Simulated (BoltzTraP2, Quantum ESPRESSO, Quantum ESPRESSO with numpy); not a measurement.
# LiF (Griceite): Seebeck coefficient, 300 K against p-type doping, fitted and tested on a withheld row

System: LiF (Griceite), 1 Li and 1 F in the cell, space group Fm-3m. Cell as run: a = 2.848, b = 2.848, c = 2.848 Å, angles 60.0, 60.0, 60.0°, 2 atoms. From the study “LiF (Griceite): band edges, effective masses and transport”.

Method: DFT LDA, scalar-relativistic, plane waves, PseudoDojo norm-conserving pseudopotentials (Quantum ESPRESSO 7.5). Settings shared by all rows: cutoff 84 Ry. Semilocal functionals usually give gaps that are too small, and light masses that are too light along with them.

Mean of the diagonal.

Computed values, one withheld:

| p-type doping (cm⁻³) | Seebeck coefficient, 300 K (μV/K) |
| --- | --- |
| 1.000e17 | 1047.1 |
| 1.000e18 | 848.6 |
| 3.000e18 | 754.0 |
| 1.000e19 | 650.2 |
| 3.000e19 | ? |
| 1.000e20 | 452.1 |
| 3.000e20 | 358.0 |
| 1.000e21 | 256.3 |

**Question.** Fit the rows given and predict the Seebeck coefficient, 300 K at p-type doping = 3.000e19 cm⁻³.

**Law.** For a non-degenerate semiconductor the Seebeck coefficient moves by (k/e) ln 10 = 198 μV/K for each decade of carriers, a straight line in log10 n. Only rows with |S| over 200 μV/K (a picked bound, near the onset of degeneracy) and past any maximum of |S| are used. In symbols, S = c0 + c1 log10 n, with Seebeck coefficient, 300 K in μV/K.

**Fit.** Least squares on 7 rows: the means are 19.1363 for log10 n and 623.757 for the value; the sums about the means are Sxx = 12.325 and Sxy = -2438.74. So c1 = Sxy/Sxx = -197.869 and c0 = 623.757 − c1 × 19.1363 = 4410.23.

| p-type doping (cm⁻³) | log10 n | computed | fit | computed − fit |
| --- | --- | --- | --- | --- |
| 1.000e17 | 17 | 1047.1 | 1046.46 | 0.64 |
| 1.000e18 | 18 | 848.6 | 848.59 | 0.01 |
| 3.000e18 | 18.477 | 754.0 | 754.20 | -0.20 |
| 1.000e19 | 19 | 650.2 | 650.72 | -0.52 |
| 1.000e20 | 20 | 452.1 | 452.85 | -0.75 |
| 3.000e20 | 20.477 | 358.0 | 358.47 | -0.47 |
| 1.000e21 | 21 | 256.3 | 254.98 | 1.32 |

The slope is -198 μV/K a decade, 100 % of the non-degenerate 198.

**Prediction.** At p-type doping = 3.000e19 cm⁻³, log10 n = 19.477, so the law predicts 556.34 μV/K. The computed value is 555.6 μV/K, 0.74 below the prediction (0.1 % of it). The row lies between fitted rows, so this is an interpolation. The miss is about equal to the rms residual of the fit, 0.68.

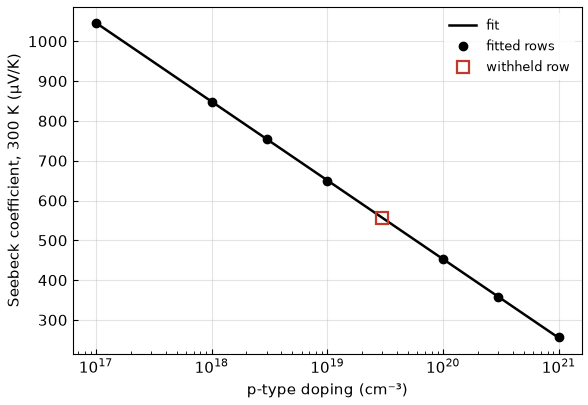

The rows, the fitted law and the withheld row.

Measured cost of this study's runs, whether or not they are used above (Quantum ESPRESSO's pw.x, LDA, LiF, 2 atoms, cutoff 84 Ry), all on 8 MPI ranks of Arm Neoverse V2, shared host:

| run | k-mesh | dense mesh | runs | wall time |
| --- | --- | --- | --- | --- |
| SCF | 8×8×8 | – | 1 | 1.1 s |
| SCF | 10×10×10 | – | 1 | 1.4 s |
| states at fixed density | 24×24×24 | 24×24×24 | 1 | 4.6 s |
| bands at fixed density | – | – | 3 | 0.91 to 1.6 s each |

Each time is that of one step. Some steps read the files of earlier runs, which need not all be listed here.

[Hosts, paths, dates, database ids (printed as entryN), source tags and the programs' standing remarks are cut or masked in the printed files.]
